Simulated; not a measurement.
# The vacancy V_O (site 1) in La2O3 (P-3m1) at charge −1, part 2 of 2

Aim: the structure, spin and electronic states of V_O (site 1) in La2O3 (P-3m1) with charge −1. The model is a cell of 60 host atoms with 1 O taken out.

Plane-wave PAW DFT, PBEsol; relaxation and single points of a defect supercell at fixed charge in a uniform background.

So far: The starting structure; Relaxing the atoms, PBEsol.

**2. Relaxing the atoms, PBEsol (continued)**

Level of this step: plane-wave PAW DFT, PBEsol; relaxation of all atoms of a defect supercell at fixed charge in a uniform background; PAW set soft_1.

Step by step:

```csv
step,energy less that of the first step (eV),largest force component (eV/Å)
1,0.0000,1.2794
2,-0.1421,1.8119
3,-0.8142,0.2309
4,-0.7565,0.3191
5,-0.8510,0.2166
6,-0.8732,0.0837
7,-0.8754,0.1091
8,-0.8748,0.1135
9,-0.8830,0.0381
10,-0.8897,0.1022
11,-0.7837,0.5110
12,-0.8948,0.0877
13,-0.6164,0.6866
14,-0.9041,0.0460
15,-0.9064,0.0358
16,-0.9072,0.0174
```

Relaxation steps 4, 8, 11, 13 were tried and not accepted.

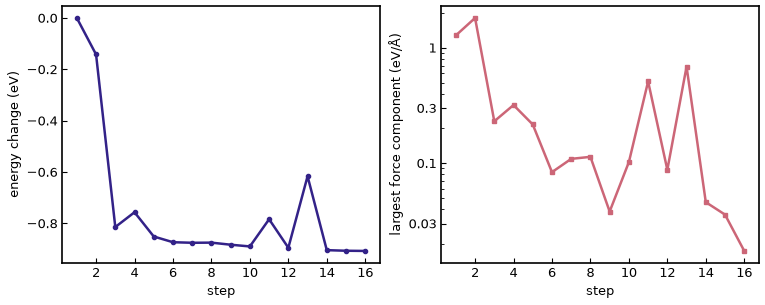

Energy and largest force along the relaxation.

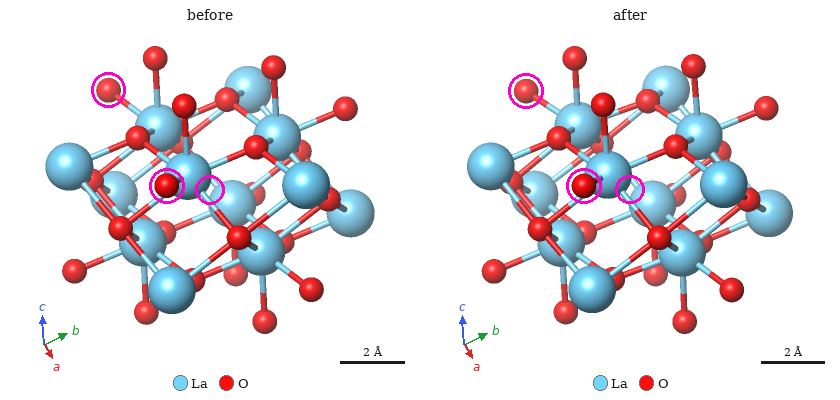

Before and after: the atoms that start within 5 Å of the centre. O48, which moves most, is ringed if it is among them. A ring with no atom in it marks the empty centre.

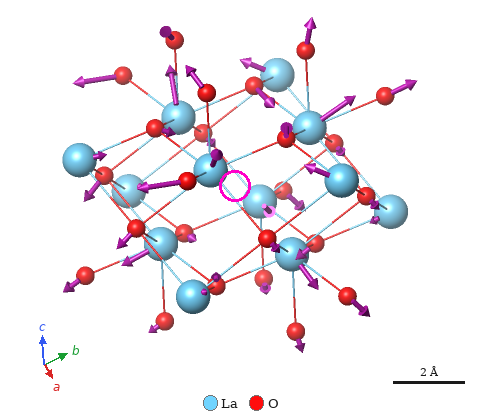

Displacements in the relaxation from the typed sites near the centre, exaggerated, the mean shift taken out; the longest in the cell stands for 0.09 Å. A ring marks the centre wherever it is empty.

The atoms that moved most (Å, from the sites as typed, ahead of the random displacement, the mean shift of all atoms taken out):

```csv
atom,dx,dy,dz,length
O48,0.006,-0.094,0.001,0.094
La17,-0.066,0.005,0.062,0.091
La57,0.003,0.076,0.045,0.088
La47,0.057,0.001,0.056,0.080
O28,0.074,0.018,-0.013,0.077
O58,-0.065,0.016,-0.004,0.068
La51,0.041,0.027,-0.043,0.065
La11,-0.003,-0.059,-0.027,0.065
```

The largest force component ends at 0.0174 eV/Å, within the tolerance of 0.02 eV/Å. The energy fell by 0.91 eV, counted from the randomly displaced start.

Neighbours of the ideal centre at the end:

```csv
atom,distance (Å)
La21,2.760
La11,2.767
La47,2.767
La17,2.771
La51,2.772
La57,2.783
O28,3.051
O58,3.067
O18,3.072
O44,3.094
O14,3.096
O54,3.109
```

**3. Levels and charges at this geometry**

The relaxed structure is kept and the sampling changed to a 2×2×2 shifted mesh. This run also reports how far each state near the gap is spread, and the spin density at the nuclei.

The sampling is now a 2×2×2 shifted mesh.

Contents of qm1_M1.point/input.yaml:

```yaml
crystal:
  checkpoint: "../qm1_M1.relax.run"
  host: checkpoint
total_charge: -1
basis:
  ecutwfc: 420
  xc_grid: 2
hamiltonian:
  xc: pbesol
  pseudopotentials: { kind: paw, paw: { folder: soft_1 }, xc_functional: pbe }
kpoints:
  mp_grid: { grid: [2, 2, 2], shift: [0.5, 0.5, 0.5] }
magnetization:
  spin_polarized: true
  initial_magnetization: 1
  spin_locking: { lock_magnetization: hard }
scf:
  occupations: { method: fermi_dirac, width: 0.01 }
  max_iter: 100
output:
  forces: true
  eigenvalues: true
  charged_corrections:
    epsilon: [4.91, 4.91, 4.84]
    static_epsilon: [26.3, 26.3, 27.07]
    defect_position: [0.5, 0.666667, 0.5]
  eigenstates: { localisation: true }
  populations: true
  efg: {}
checkpoint:
  read: "../qm1_M1.relax.run"
  write: "../qm1_M1.point.run"
  compress: false
  write_wavefunctions: false
  write_every: 100000
```

On the command line:

```
$ dft run input.yaml --threads 4 --pin off --max-ram 15073MiB --backend cpu --events-out ev --progress --plain --runs-dir out
```

Numbers of over 12 decimals in the logs are rounded to 6 here.

The program printed:

```text
[...]
crystal.checkpoint: the structure is that of <dir>, a `relax` run, at its step 16: its result, under pbesol at a charge of -1 e; 59 atoms read, 0 with a starting moment; crystal.structure_sha256 for this input is
La: projections on atomic orbitals take those of the free atom [Kr 4d10] 4f0 5s2 5p6 5d1 6s2, of charge +0.00 (hamiltonian.pseudopotentials.projection_atoms); the dataset's partial waves leave at most 1.9e-5 of an orbital's norm unspanned inside its sphere
La: output.efg is read without spin–orbit coupling, which moves field gradients at and beside such atoms by some per cent and up to a factor of two; PAW files take it under magnetization.noncollinear and magnetization.spin_orbit
[...]
Crystal: 59 atoms, lattice volume = 957.927 Å³
Basis set: ecut = 420 eV, 18673 PW (Γ), exchange–correlation on 108×160×162 points (8 copies of the dense FFT grid, shifted against one another)
Bands: 297, of which v1, the nominal top of the filled ones, is band 238 counted from 1 (237 counted from 0)
Symmetry: 1 space group operations
[...]
k-points: 4 of 8 (time reversal used)
[...]
Stability of the state it starts from, as read at its close in the collinear treatment: not read negative (Ritz values of 1 − χ₀K, real part plus size of imaginary part, from 1.3 to 1.4, by its mixing steps under no symmetry); [...]
Starting moments: Σ|m| = 1 μB on 59 of 59 sites; this step starts from the density that it was given
[...]
iter 1 solved again at ethr=4.48e-7 eV; its pass at ethr=3.10e-3 eV (dr2=2.13e-3 eV) is discarded
[...]
SCF iter   8: F=-167603.382506 eV  HF=-167603.382506 eV  |F-HF|=2.71e-9  |Δ(HF+E_count)|=   5.99e-8  Δρ=6.51e-7 (↑6.21e-7 ↓6.51e-7)  dr2=1.87e-8  dr2_m=2.79e-10  M=1.000 μB ∫|m|=1.066 μB  ethr=2.11e-11  ⟨swp⟩=21.4  Hψ=10637  notcnv=0
SCF 1 converged in 8 iterations: F = -167603.382506 eV  dr2 = 1.87e-8
[...]
SCF converged after 8 iterations
[...]
Magnetization: 1.0000 μB (238.0000 up, 237.0000 down)
Absolute magnetization: 1.0688 μB (∫|ρ↑−ρ↓|, with the PAW one-centre terms)
[...]
Per-site moments (μB) at R_I (Å): [(0.00239016, 0.965975), (0.00107195, 0.964121), (0.000490212, 0.964121), [... 56 left out ...]
Free energy (F): -167603.382506 eV
[...]
Internal energy: -167603.382505 eV  (E = F + TS)
E sigma→0 (E₀):  -167603.382506 eV
Entropy (-TS):   -0.000000 eV (-0.000 meV/atom)
Fermi energy:    13.423341 (↑ 13.452981, ↓ 13.233668) eV
[...]
--- Forces (eV/Å), atoms counted from 1 ---
  atom   1  La     0.00034799    -0.00991352    -0.04319437
  atom   2  La    -0.00621872     0.00826834     0.01104851
  [... 8 atoms left out ...]
  atom  11  La    -0.02333292     0.01163044    -0.01094409
  [... 5 atoms left out ...]
  atom  17  La     0.01750921    -0.01038577    -0.00927636
  atom  18  O     -0.01723958    -0.02671169    -0.01918085
  [... 2 atoms left out ...]
  atom  21  La    -0.02950801     0.00447705    -0.02722728
  [... 6 atoms left out ...]
  atom  28  O     -0.03324604     0.04445499     0.03230761
  [... 15 atoms left out ...]
  atom  44  O      0.00732160    -0.00027806    -0.01480591
  [... 2 atoms left out ...]
  atom  47  La     0.07593361     0.02975542     0.01104273
  [... 3 atoms left out ...]
  atom  51  La    -0.01662540     0.01296693    -0.00617410
  [... 5 atoms left out ...]
  atom  57  La     0.06399461    -0.03968124    -0.01723224
  atom  58  O     -0.03119015     0.02460578    -0.00631608
  [... 1 atom left out ...]
  max |Σ_I F_I| component: 1.32e-5 eV/Å
--- PAW observables at the nuclei: V_zz in 10²¹ V/m², potentials from the cell's mean, atoms counted from 1 ---
  [... 20 lines on atoms farther from the defect left out ...]
  atom  11  La V_zz =   +11.209681   η = 0.0921   by run symmetry: allowed
            electrostatic potential = -9879.593061 V   contact ρ = 2430042.113018 e/Å³   contact ρ_s (e/Å³): all electrons +0.097340, valence +0.106207
  [... 10 lines on atoms farther from the defect left out ...]
  atom  17  La V_zz =   +11.201618   η = 0.1529   by run symmetry: allowed
[...]
atom  18  O  V_zz =    +1.001258   η = 0.2575   by run symmetry: allowed
[...]
atom  21  La V_zz =   +10.884998   η = 0.0529   by run symmetry: allowed
[...]
atom  28  O  V_zz =    -1.461280   η = 0.8501   by run symmetry: allowed
[...]
atom  44  O  V_zz =    +0.986758   η = 0.3049   by run symmetry: allowed
[...]
atom  47  La V_zz =   +11.095631   η = 0.0209   by run symmetry: allowed
[...]
atom  51  La V_zz =   +10.710197   η = 0.0282   by run symmetry: allowed
[...]
atom  57  La V_zz =   +13.107862   η = 0.1059   by run symmetry: allowed
[...]
atom  58  O  V_zz =    -1.340650   η = 0.9403   by run symmetry: allowed
[...]
F Makov-Payne    = n/a  (the rows are of the electrons' constant alone; dft place-levels tells what screens the charge)
[...]
--- Band table (eV; the first three rows and the last of 8) ---
[...]
[... further k-points left out ...]
--- Löwdin populations: 59 sites ---
  site symbol       q [e]    m [muB]
     0     La     10.2381     0.0073
     1     La     10.2423     0.0035
  [... 8 atoms left out ...]
    10     La     10.3241     0.0077
  [... 5 atoms left out ...]
    16     La     10.3658     0.1285
    17      O      6.4556     0.0015
  [... 2 atoms left out ...]
    20     La     10.3343     0.0116
  [... 6 atoms left out ...]
    27      O      6.4290     0.0074
  [... 15 atoms left out ...]
    43      O      6.4541     0.0006
  [... 2 atoms left out ...]
    46     La     10.3653     0.1273
  [... 3 atoms left out ...]
    50     La     10.3329     0.0118
  [... 5 atoms left out ...]
    56     La     10.3528     0.0243
    57      O      6.4266     0.0072
  [... 1 atom left out ...]
  spilling = 0.002259 (of n_electrons = 475.000000)
```

Wall time 4 min (4 threads of Arm Neoverse V2, shared host); peak memory 6.1 GiB; 15 min of CPU time.

Under PBEsol at a 2×2×2 shifted mesh the largest force component on this structure is 0.08 eV/Å.

From eigenstates.tsv, first k-point; energies on the run's zero. The participation number counts the atoms that a state is spread over, of 59; bands count from 0.

```csv
spin,band,energy (eV),occupation,participation,largest share on,share
down,231,9.541,1.00,33.7,O20,0.06
down,232,9.549,1.00,35.6,O43,0.06
down,233,9.563,1.00,34.5,O18,0.06
down,234,9.584,1.00,27.8,O20,0.08
down,235,9.601,1.00,21.9,O35,0.08
down,236,12.920,1.00,11.1,La21,0.13
down,237,13.544,0.00,49.5,La27,0.04
down,238,13.631,0.00,49.8,La7,0.03
down,239,13.674,0.00,51.0,La2,0.03
down,240,13.846,0.00,49.3,La51,0.03
down,241,13.898,0.00,46.7,La22,0.04
up,232,9.544,1.00,39.9,O20,0.04
up,233,9.555,1.00,40.7,O18,0.04
up,234,9.581,1.00,26.0,O20,0.08
up,235,9.598,1.00,21.7,O35,0.08
up,236,12.911,1.00,11.2,La21,0.12
up,237,13.246,1.00,24.4,La17,0.07
up,238,13.606,0.00,49.5,La37,0.03
up,239,13.652,0.00,51.6,La2,0.03
up,240,13.741,0.00,45.0,La51,0.04
up,241,13.857,0.00,47.6,La22,0.04
up,242,13.916,0.00,44.6,La57,0.04
```

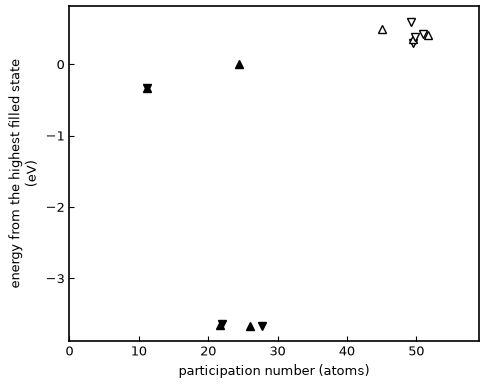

States next to the filling edge at the first k-point: energy against spread. Filled marks are occupied, open marks empty; triangles up and down are the spins.

Under PBEsol at the first k-point of a 2×2×2 shifted mesh, the highest filled state is spin up, spread over 24 of 59 atoms, and the lowest empty one, 0.30 eV above it, is spin down, spread over 50 of 59 atoms.

Valence electrons by atom (Löwdin), nearest atoms first, with the excess over far atoms of the same element, which can also hold differences between inequivalent host sites (the log counts sites from 0):

```csv
atom,distance from the centre (Å),electrons,excess
La21,2.76,10.334,0.089
La11,2.77,10.324,0.079
La47,2.77,10.365,0.120
La17,2.77,10.366,0.120
La51,2.77,10.333,0.088
La57,2.78,10.353,0.107
O28,3.05,6.429,-0.087
O58,3.07,6.427,-0.089
```

The atoms' spheres hold 0.31 of the 1 μB, none over 0.03 μB.

Isotropic hyperfine couplings from the contact spin densities (Fermi contact term with core polarisation, no dipolar part), the largest:

```csv
atom,isotope,distance from the centre (Å),contact spin density (e/Å³),A (MHz)
La16,139La,5.09,0.313,29.5
La37,139La,6.12,0.156,14.7
La26,139La,5.07,-0.145,-13.7
La46,139La,6.40,-0.145,-13.7
La56,139La,5.07,-0.144,-13.6
La6,139La,7.49,0.143,13.5
La27,139La,4.73,-0.142,-13.4
La57,139La,2.78,0.109,10.3
La11,139La,2.77,0.0973,9.2
La47,139La,2.77,-0.0494,-4.7
```

From the caveats of place-levels on the PBEsol run of this state at a 2×2×2 shifted mesh, each cut to its opening words:

- charge −1 (1 μB): it parts from the run at its places by a charge that spreads by about 1.4 Å along one vector (1.2 Å or more is wide), by its potential at epsilon [4.91, 4.91, [...]
- charge −1 (1 μB): its alignment with the host at atomic sites is doubtful: the mean over the far sites moves by -0.0586 eV from their farther parts to their nearer, more than [...]
- charge −1 (1 μB): its displacements don't fall off away from the defect: farther atoms stand 0.027 Å off the host's places

**4. Results**

```json
{
 "charge": "−1",
 "total moment": "1.00 μB, locked in the input",
 "energy gained in the first finished relaxation of this state as set up": "0.91 eV, from the randomly displaced start",
 "largest displacement from the ideal sites": "0.09 Å",
 "atoms nearest to the centre": "La 2.76, La 2.77, La 2.77, La 2.77, La 2.77, La 2.78 Å",
 "highest filled state at the first k-point": "spin up, spread over 24 of 59 atoms",
 "lowest empty state at the first k-point": "0.30 eV above it, spin down, spread over 50 of 59 atoms"
}
```

What this shows: At charge −1 the cell relaxes by 0.91 eV from its start (a figure that depends in part on that start) in its first finished relaxation; after the last one (PBEsol) atoms stand up to 0.09 Å from the ideal sites; at the first k-point the highest filled state is spread over 24 of 59 atoms and the lowest empty one lies 0.30 eV above it. place-levels (PBEsol) holds charge −1 at 1 μB, and puts (0/−1) at 3.82 eV above the valence top, with a gap of 3.77 eV. The energy fell by 0.907 eV from the randomly displaced start; against the sites as typed, O48 ends farthest off, by 0.09 Å, once the mean shift is taken out. Against a neutral run at the same places, place-levels reads the difference in charge as wide (1.43 Å where it is widest against the cell, wide from 1.17 Å); the carrier so read can be that of either run. Under PBEsol the spin or a carrier reads as spread out; as far as it is, those hyperfine couplings shrink as the cell grows and aren't those of a centre alone. What this leaves open: the images are only 7.8 Å apart; PBEsol makes the gap too small and tends to spread out bound carriers; spin–orbit coupling, which can matter with heavy atoms, is left out.

[Logs are printed without paths, hosts, clocks, repeated set-up lines and the standing remarks that a program may print on its own settings, such as how far it seeks lower states.]

[Hosts, paths, dates, database ids (printed as entryN), source tags and the programs' standing remarks are cut or masked in the printed files.]

[A defect's name tells the site on which it was built; relaxed atoms can leave that site.]

[For some hosts the program warned that the k-mesh of the response run may be too coarse for force constants and the static dielectric constant; such warnings are not shown here.]
